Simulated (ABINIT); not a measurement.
# C (Diamond): electron–phonon self-energy of the band edges in ABINIT, part 4 of 4

How far do phonons shift the band edges of C (Diamond), and how fast does the sum over wavevectors converge?

ABINIT 10.8.3; DFT PBE, scalar-relativistic, plane waves, PseudoDojo norm-conserving pseudopotentials.

So far. Step 9 (Bands for the sum, k-mesh 32×32×32): Against step 4 (now k-mesh 32×32×32), the gap on the mesh of this run goes from 4.49 eV to 4.19 eV. Step 10 (Self-energy, k-mesh 32×32×32, fine mesh 32×32×32): On the mass shell the zero-point shift moves by +0 meV from the mesh before.

## Step 14: Self-energy on 4×4×4, broadening 100 meV, zcut 0.1 eV

Against step 13, at the same geometry, the broadening changes.

Contents of eph_q4-zcut100.abi:

```
# electron-phonon self-energy
optdriver 7
eph_task 4
getddb_filepath "merged_DDB"
getdvdb_filepath "merged_DVDB"
getwfk_filepath "nscf4_14o_WFK"
getpot_filepath "gso_POT"
ddb_ngqpt 4 4 4
eph_ngqpt_fine 4 4 4
eph_stern 1
eph_intmeth 1
zcut 0.1 eV
tmesh 0.0 100.0 9
gw_qprange 0
symsigma 1
eph_frohl_ntheta 12
nfreqsp 241
freqspmax 2.4 eV
prtphdos 0
mixprec 1
boxcutmin 1.1
tolwfr 1.0d-14

# basis, mesh and filling
ecut 41.0
ngkpt 4 4 4
nshiftk 1
shiftk 0.0 0.0 0.0
istwfk *1
occopt 1
nband 14
nstep 100
diemac 9.0
prtebands 0
prtgsr 0

# cell and atoms
acell 4.766014085 4.766014085 4.766014085
rprim 
    -0.7071067812 0.0 0.7071067812
    0.0 0.7071067812 0.7071067812
    -0.7071067812 0.7071067812 0.0
ntypat 1
znucl 6
natom 2
typat 1 1
xred 
    0.5 0.5 0.5
    0.25 0.25 0.25
pp_dirpath "./pseudo"
pseudos "C.upf"
```

Started as:

```sh
OMP_NUM_THREADS=1 mpirun -n 4 abinit eph_q4-zcut100.abi > eph_q4-zcut100.log
```

The log of the run:

```text
- input  file    -> eph_q4-zcut100.abi
- output file    -> eph_q4-zcut100.abo
- root for input  files -> eph_q4-zcut100i
- root for output files -> eph_q4-zcut100o

 Symmetries : space group Fd -3 m (#227); Bravais cF (face-center cubic)
================================================================================
 Values of the parameters that define the memory need of the present run
     intxc =       0    ionmov =       0      iscf =       7    lmnmax =       4
     lnmax =       4     mgfft =      16  mpssoang =       2    mqgrid =    3001
[...]
tolwfr      1.00000000E-14
            tmesh      0.00000000E+00  1.00000000E+02  9.00000000E+00
            typat      1  1
           xangst     -1.7833699988E+00  1.7833699988E+00  1.7833699988E+00
[...]
xcart     -3.3700808788E+00  3.3700808788E+00  3.3700808788E+00
                      -1.6850404394E+00  1.6850404394E+00  1.6850404394E+00
             xred      5.0000000000E-01  5.0000000000E-01  5.0000000000E-01
                       2.5000000000E-01  2.5000000000E-01  2.5000000000E-01
             zcut      3.67493222E-03 Hartree
            znucl        6.00000

================================================================================
```

It took 3.9 s on 4 MPI ranks of Intel Xeon at 2.80GHz (Skylake/Cascade Lake), shared host; peak memory 0.08 GiB; 14 s of CPU time.

This step gave:

| Item | Value |
| --- | --- |
| zero-point shift, linearised | -322 meV |
| zero-point shift on the mass shell | -439 meV |
| conduction shift | -327 meV, on the mass shell, 0 K |
| Z of the valence top | 0.8 |
| Z of the conduction bottom | 0.713 |
| gap shift at 300 K | -443 meV |

Bands 1 to 4 are filled. Self energy, by row:

```
T (K)    k1    k2  k3  band  E_KS (eV)  E_QP (eV)  E_QP - E_KS (eV)  Re Sigma(E_KS) (eV)  Im Sigma(E_KS) (eV)      Z  Fan-Migdal (eV)  Debye-Waller (eV)
    0     0     0   0     2      10.29      10.38             0.089                0.112               -0.005    0.8           -1.557              1.668
    0     0     0   0     3      10.29      10.38             0.089                0.112               -0.005    0.8           -1.557              1.668
    0     0     0   0     4      10.29      10.38             0.089                0.112               -0.005    0.8           -1.557              1.668
    0     0     0   0     5      15.92      15.75            -0.165               -0.258               -0.042  0.639           -1.796              1.539
    0     0     0   0     6      15.92      15.75            -0.165               -0.258               -0.042  0.639           -1.796              1.539
    0     0     0   0     7      15.92      15.75            -0.165               -0.258               -0.042  0.639           -1.796              1.539
  300     0     0   0     2      10.29      10.38              0.09                0.112               -0.005  0.798           -1.674              1.786
  300     0     0   0     3      10.29      10.38              0.09                0.112               -0.005  0.798           -1.674              1.786
  300     0     0   0     4      10.29      10.38              0.09                0.112               -0.005  0.798           -1.674              1.786
  300     0     0   0     5      15.92      15.75            -0.167               -0.262               -0.043  0.635           -1.909              1.647
  300     0     0   0     6      15.92      15.75            -0.167               -0.262               -0.043  0.635           -1.909              1.647
  300     0     0   0     7      15.92      15.75            -0.167               -0.262               -0.043  0.635           -1.909              1.647
  600     0     0   0     2      10.29      10.39             0.097                0.124               -0.007  0.781            -2.19              2.314
  600     0     0   0     3      10.29      10.39             0.097                0.124               -0.007  0.781            -2.19              2.314
  600     0     0   0     4      10.29      10.39             0.097                0.124               -0.007  0.781            -2.19              2.314
  600     0     0   0     5      15.92      15.73            -0.184                -0.31               -0.054  0.594           -2.445              2.135
  600     0     0   0     6      15.92      15.73            -0.184                -0.31               -0.054  0.594           -2.445              2.135
  600     0     0   0     7      15.92      15.73            -0.184                -0.31               -0.054  0.594           -2.445              2.135
    0  0.25  0.25   0     3      6.162      6.264             0.102                0.145               -0.083  0.706           -1.171              1.316
    0  0.25  0.25   0     4      6.162      6.264             0.102                0.145               -0.083  0.706           -1.171              1.316
    0  0.25  0.25   0     5      14.78      14.55            -0.233               -0.327               -0.083  0.713           -1.182              0.855
  300  0.25  0.25   0     3      6.162      6.265             0.104                0.147               -0.084  0.703           -1.261              1.408
  300  0.25  0.25   0     4      6.162      6.265             0.104                0.147               -0.084  0.703           -1.261              1.408
  300  0.25  0.25   0     5      14.78      14.55            -0.235               -0.331               -0.084   0.71           -1.246              0.915
  600  0.25  0.25   0     3      6.162      6.273             0.111                0.166               -0.096  0.672           -1.659              1.825
  600  0.25  0.25   0     4      6.162      6.273             0.111                0.166               -0.096  0.672           -1.659              1.825
  600  0.25  0.25   0     5      14.78      14.53            -0.252               -0.372               -0.098  0.678           -1.557              1.186
```

Non-adiabatic Allen-Heine-Cardona theory, fixed cell. Table of shift of the fundamental gap, on the mass shell by temperature:

```csv
temperature (K),"shift of the fundamental gap, on the mass shell (meV)"
0,-439
100,-439
200,-440
300,-443
400,-454
500,-473
600,-496
700,-525
800,-556
```

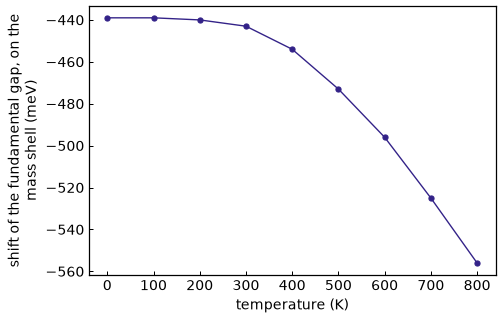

Shift of the fundamental gap, on the mass shell, plotted against temperature.

This run: changed: zcut 0.1 eV.

Side by side:

```csv
quantity,this run,reference run on the same mesh,difference
zero-point shift on the mass shell (meV),-439,-486,47
"conduction shift (meV, on the mass shell, 0 K)",-327,-374,47
gap shift at 300 K (meV),-443,-491,48
```

The two runs differ clearly in the conduction shift: -327 meV, on the mass shell, 0 K against -374 meV, on the mass shell, 0 K.

## Step 15: What came out

```
Kohn–Sham gap                                     : 4.19 eV
zero-point shift of the gap, 4×4×4 wavevectors    : -486 meV on the mass shell, -242 meV linearised
zero-point shift of the gap, 8×8×8 wavevectors    : -330 meV on the mass shell, -284 meV linearised
zero-point shift of the gap, 16×16×16 wavevectors : -329 meV on the mass shell, -297 meV linearised
zero-point shift of the gap, 24×24×24 wavevectors : -329 meV on the mass shell, -299 meV linearised
zero-point shift of the gap, 32×32×32 wavevectors : -329 meV on the mass shell, -300 meV linearised
shift at 300 K, densest mesh                      : -337 meV
```

In words: Zero-point motion shifts the gap of C (Diamond) by -329 meV on the densest mesh, 8 % of the Kohn–Sham gap, and heating to 300 K adds -8 meV. The cell is of space group Fd-3m. On the densest mesh the valence top moves by +130 meV and the conduction bottom by -199 meV at 0 K. The last refinement of the mesh changed the shift by +0 meV, which is small against the shift. On the 4×4×4 mesh the band edge falls on another point than on the densest one, so the state is not quite the same. The crystal is not polar, so the switch for the Fröhlich term changes only how the one point q = Γ is weighted, which fades as the mesh grows. Thermal expansion and anharmonic terms are left out, and cutoffs and meshes are modest. On the mass shell means the self-energy taken at the Kohn–Sham level; linearised means that value times the weight Z.

[Launcher and loader lines and one remark on files are left out of these logs.]

[Logs are printed without paths, hosts, clocks, repeated set-up lines and the standing remarks that a program may print on its own settings, such as how far it seeks lower states.]

[Hosts, paths, dates, database ids (printed as entryN), source tags and the programs' standing remarks are cut or masked in the printed files.]
